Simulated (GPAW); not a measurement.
# Optical spectrum of AlP, level by level, part 2 of 2

Aim: to see which settings the spectrum of AlP depends on, and what each costs. The cell comes from an older database entry, whose edges can differ from later determinations, mostly by under a per cent.

GPAW 26.7.0; DFT, LDA, plane-wave PAW (GPAW data sets), scalar-relativistic, RPA, optical limit.

So far, electronic dielectric constant ε∞, mean over x, y and z (by symmetry where fewer were run): step 4 (dielectric function, RPA) 7.97.

The database entry behind the starting cell differs from later determinations by our own check (0.1 to 0.3 % short, probably kX units), so it need not match the best structure at ambient conditions.

## (8) Bootstrap kernel with scissors of 1 eV

The bootstrap kernel takes its long-range strength from the dielectric function itself, with no typed parameter.

This step: DFT, LDA, plane-wave PAW (GPAW data sets), scalar-relativistic, linear-response TDDFT with the bootstrap kernel, optical limit (GPAW 26.7.0).

df.py

```python
from gpaw.response.df import DielectricFunction

df = DielectricFunction('full.gpw', frequencies={'type': 'nonlinear', 'domega0': 0.03, 'omega2': 8},
                        ecut=50,
                        eta=0.15,
                        nbands=26,
                        eshift=1,
                        txt='df.txt')
for direction in ['x']:
    df.get_dielectric_function(xc='Bootstrap', direction=direction, filename=f'df_{direction}.csv')
```

The run is started by

```bash
$ OMP_NUM_THREADS=1 python df.py
```

Numbers of over 12 decimals in the logs are rounded to 6 here.

Output:

```text
Using integrator: PointIntegrator
NonLinearFrequencyDescriptor(from 0.000 to 45.181 eV, 452 points)
Nonperiodic BCs:  [False False False]
Using integrator: PointIntegrator
NonLinearFrequencyDescriptor(from 0.000 to 45.181 eV, 452 points)
Nonperiodic BCs:  [False False False]

Calculating chi0 body with:
    Ground state adapter containing:
    Number of spins: 1
    Number of kpoints: 4096
    Number of irreducible kpoints: 145
    Number of completely occupied states: 4
    Number of partially occupied states: 4

    Linear response parametrization:
    q_c: [0.0, 0.0, 0.0]
[...]
Calculating chi0 optical extensions with:
    Ground state adapter containing:
    Number of spins: 1
    Number of kpoints: 4096
    Number of irreducible kpoints: 145
    Number of completely occupied states: 4
    Number of partially occupied states: 4

    Linear response parametrization:
    Number of frequency points: 452
    Planewave cutoff: 50.0
    Number of bands: 26
    Number of planewaves: 27
    Broadening (eta): 0.15
Integrating chi0 head and wings.

Symmetries of q_c:
    Direct symmetries (Uq -> q): 24
    Indirect symmetries (TUq -> q): 24
In total 48 allowed symmetries.

145 groups of equivalent kpoints. 96.4599609375% reduction.

Integral kind: spectral function wings
```

Elapsed: 7.5 s, on 1 thread of Arm Neoverse V1, shared host; peak memory 0.22 GiB.

Numbers from this step:

| Quantity | Value |
| --- | --- |
| electronic dielectric constant ε∞, mean over x, y and z (by symmetry where fewer were run) | 7.626 |
| main peak of Im epsilon, first axis | 5.197 eV |

The runs together. Im ε against photon energy; read off at these points:

```csv
photon energy (eV),base run,bootstrap kernel with scissors of 1 eV
0.0,0,0
1.0,0.100,0.0690
2.0,0.289,0.176
3.0,1.17,0.440
4.0,15.0,2.03
4.4,22.9,8.14
5.0,12.7,26.4
5.2,10.5,28.9
6.0,9.64,9.90
7.0,4.72,7.85
8.0,3.40,3.98
9.0,2.33,3.00
10.0,1.60,2.11
11.0,1.13,1.47
12.0,0.707,1.05
13.0,0.574,0.670
14.0,0.388,0.552
15.0,0.336,0.378
16.0,0.303,0.330
17.0,0.296,0.300
18.0,0.242,0.293
19.0,0.170,0.242
```

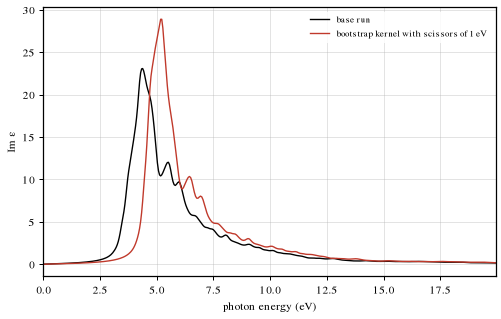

Im ε, plotted against photon energy.

ε∞ goes from 7.97 to 7.63 and the main peak goes from 4.36 to 5.20 eV, at about the same cost with the bands' step included (this step alone took 7.5 s, against 7.4 s). Kernel and scissors change together here, so their effects are mixed.

## (9) Coarser mesh, 8×8×8

The spectrum is a sum over the zone, so the mesh is the first thing to converge.

This step: DFT, LDA, plane-wave PAW (GPAW data sets), scalar-relativistic, bands at fixed density (GPAW 26.7.0).

nscf.py

```python
from ase.dft.bandgap import bandgap
from gpaw import GPAW, FermiDirac

calc = GPAW('gs.gpw').fixed_density(kpts={'size': (8, 8, 8), 'gamma': True}, nbands=32, convergence={'bands': 26},
                                    occupations=FermiDirac(0.001), txt='nscf.txt')
print('gap (eV)', bandgap(calc, output=None)[0])
print('direct gap (eV)', bandgap(calc, direct=True, output=None)[0])
print('top band over the Fermi level (eV)', min(calc.get_eigenvalues(kpt=k)[25] for k in range(len(calc.get_ibz_k_points()))) - calc.get_fermi_level())
calc.write('full.gpw', mode='all')
```

The run is started by

```bash
$ OMP_NUM_THREADS=1 python nscf.py
```

Output:

```text
Diagonalizing LCAO Hamiltonian
Converting LCAO to pw mode
convergence criteria:
- Maximum integral of absolute [eigenst]ate change: 4e-08 eV^2 / valence electron
maximum number of iterations: 150

SCF iterations
|iter     |      energy | eigst |  dens |
|iter:   1||             | +3.43 |       |
|iter:   2||             | +1.69 |       |
|iter:   3||             | -0.47 |       |
[...]
|iter:   7||             | -6.27 |       |
|iter:   8||             | -7.24 |       |
|iter:   9||             | -7.80c|       |
SCF steps: 9
  __  _  _
 | _ |_)|_||  |
 |__||  | ||/\| - 26.7.0

Versions:
  Python: 3.12.14
  ASE:    3.29.0
  Numpy:  2.5.5
  Scipy:  1.18.1
  Libxc:  7.0.0

Input parameters:
  mode=PW(ecut=450.000000),
  convergence={'bands': 26},
  gpts=array([20, 20, 20]),
  kpts=MonkhorstPack(size=(8, 8, 8), gamma=True),
  maxiter=150,
  nbands=32,
  occupations=Occupations(name='fermi-dirac', width=0.001, fixmagmom=False),
  parallel={},
  xc=XC(name='LDA')

--- standard output ---
gap (eV) 1.435707
direct gap (eV) 3.155041
top band over the Fermi level (eV) 28.230772
```

It took 12 s on 1 thread; peak memory 0.15 GiB.

Against step 3 (now k-mesh 8×8×8), the gap on the k-mesh stays at 1.44 eV.

## (10) Dielectric function on the coarser mesh, 8×8×8

This step: DFT, LDA, plane-wave PAW (GPAW data sets), scalar-relativistic, RPA, optical limit (GPAW 26.7.0).

df.py

```python
from gpaw.response.df import DielectricFunction

df = DielectricFunction('full.gpw', frequencies={'type': 'nonlinear', 'domega0': 0.03, 'omega2': 8},
                        ecut=50,
                        eta=0.15,
                        nbands=26,
                        txt='df.txt')
for direction in ['x']:
    df.get_dielectric_function(xc='RPA', direction=direction, filename=f'df_{direction}.csv')
```

The run is started by

```bash
$ OMP_NUM_THREADS=1 python df.py
```

Output:

```text
Using integrator: PointIntegrator
NonLinearFrequencyDescriptor(from 0.000 to 44.519 eV, 450 points)
Nonperiodic BCs:  [False False False]
Using integrator: PointIntegrator
NonLinearFrequencyDescriptor(from 0.000 to 44.519 eV, 450 points)
Nonperiodic BCs:  [False False False]

Calculating chi0 body with:
    Ground state adapter containing:
    Number of spins: 1
    Number of kpoints: 512
    Number of irreducible kpoints: 29
    Number of completely occupied states: 4
    Number of partially occupied states: 4

    Linear response parametrization:
    q_c: [0.0, 0.0, 0.0]
[...]
Calculating chi0 optical extensions with:
    Ground state adapter containing:
    Number of spins: 1
    Number of kpoints: 512
    Number of irreducible kpoints: 29
    Number of completely occupied states: 4
    Number of partially occupied states: 4

    Linear response parametrization:
    Number of frequency points: 450
    Planewave cutoff: 50.0
    Number of bands: 26
    Number of planewaves: 27
    Broadening (eta): 0.15
Integrating chi0 head and wings.

Symmetries of q_c:
    Direct symmetries (Uq -> q): 24
    Indirect symmetries (TUq -> q): 24
In total 48 allowed symmetries.

29 groups of equivalent kpoints. 94.3359375% reduction.

Integral kind: spectral function wings
```

Elapsed: 3 s, on 1 thread; peak memory 0.21 GiB.

Numbers from this step:

```
electronic dielectric constant ε∞, mean over x, y and z (by symmetry where fewer were run) : 8.217
centre of weight of the strongest loss peak in the window                                  : 16.68 eV
```

The sum runs over mesh points 0.25 Å⁻¹ apart with no interpolation, so peaks are partly noise of the mesh and static values carry its error.

The Im ε has structure finer than the step of the table below, so its rows give means over 1 eV, whole bins alone (the curve runs from 0 to 19.9 eV). Peaks (eV: height): base run 4.4: 23.1; dielectric function on the coarser mesh, 8×8×8 4.3: 29.2, 5.6: 13.2.

The runs together. The Im ε by photon energy; means over each step:

| photon energy (eV) | base run | dielectric function on the coarser mesh, 8×8×8 |
| --- | --- | --- |
| 1 | 0.103 | 0.114 |
| 2 | 0.307 | 0.356 |
| 3 | 1.70 | 2.78 |
| 4 | 15.3 | 17.4 |
| 5 | 14.8 | 11.0 |
| 6 | 8.84 | 10.6 |
| 7 | 4.88 | 5.18 |
| 8 | 3.22 | 2.42 |
| 9 | 2.25 | 2.42 |
| 10 | 1.61 | 1.78 |
| 11 | 1.12 | 1.08 |
| 12 | 0.713 | 0.713 |
| 13 | 0.562 | 0.509 |
| 14 | 0.394 | 0.450 |
| 15 | 0.336 | 0.354 |
| 16 | 0.310 | 0.286 |
| 17 | 0.291 | 0.289 |
| 18 | 0.240 | 0.231 |
| 19 | 0.179 | 0.207 |

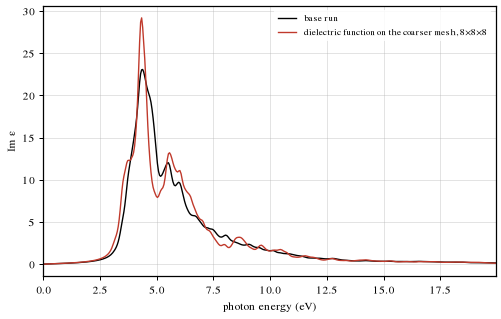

Im ε against photon energy.

ε∞ goes from 7.97 to 8.22 and the centre of weight of the strongest loss peak goes from 16.6 to 16.7 eV, in 24 % of the base run's time with the bands' step included (this step alone took 3 s, against 7.4 s).

## (11) The ladder

Times include the step that made the bands; memory is that of the last step alone.

Times are for 1 thread of Arm Neoverse V1, shared host. Results by setting:

```
no.                                                               run  electronic dielectric constant ε∞, mean over x, y and z (by symmetry where fewer were run)  time  memory (GiB)
  1                                          dielectric function, RPA                                                                                       7.973  64 s          0.22
  2                                                   tetrahedron sum                                                                                       7.908  68 s          0.22
  3                                         local-field cutoff, 15 eV                                                                                       9.030  64 s           0.2
  4                                                broadening, 0.3 eV                                                                                       7.953  64 s          0.22
  5                            bootstrap kernel with scissors of 1 eV                                                                                       7.626  64 s          0.22
  6  dielectric function on the coarser mesh, 8×8×8 (k not converged)                                                                                       8.217  15 s          0.21
```

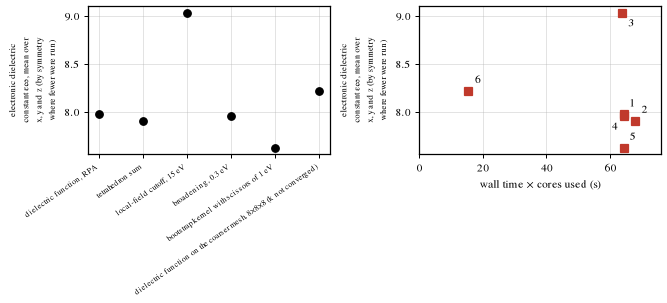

The series as plots; the last panel sets the first result against cost, with the runs numbered as in the table.

## (12) Outcome

```
electronic dielectric constant ε∞, mean over x, y and z (by symmetry where fewer were run) (RPA) : 7.97
main peak of Im epsilon, first axis                                                              : 4.36 eV
centre of weight of the strongest loss peak in the window, first axis                            : 16.6 eV
```

**Reading.** ε∞ moves most in “local-field cutoff, 15 eV” (+13 %), “bootstrap kernel with scissors of 1 eV” (-4 %) and “dielectric function on the coarser mesh, 8×8×8” (+3 %). It changes by under 1 % in “tetrahedron sum” and “broadening, 0.3 eV”. On the mesh the gap is 1.44 eV and the least direct gap 3.16 eV, so on this mesh the band edges lie at different points. Across the runs of step 11 the electronic dielectric constant ε∞, mean over x, y and z (by symmetry where fewer were run) runs from 7.63 (bootstrap kernel with scissors of 1 eV) to 9.03 (local-field cutoff, 15 eV), while the wall time spans a factor of 4.4. In the base spectrum excitons and phonon-assisted transitions are missing; LDA gaps are as a rule too small, which pulls the onset down and ε∞ up. Long-range and bootstrap kernels model the attraction of electron and hole only roughly. The sum runs over mesh points, so small or evenly spaced maxima can still be ripples of the mesh.

[Machine, clock and banner lines and Python warnings are left out of the logs.]

[Logs are printed without paths, hosts, clocks, repeated set-up lines and the standing remarks that a program may print on its own settings, such as how far it seeks lower states.]

[Hosts, paths, dates, database ids (printed as entryN), source tags and the programs' standing remarks are cut or masked in the printed files.]
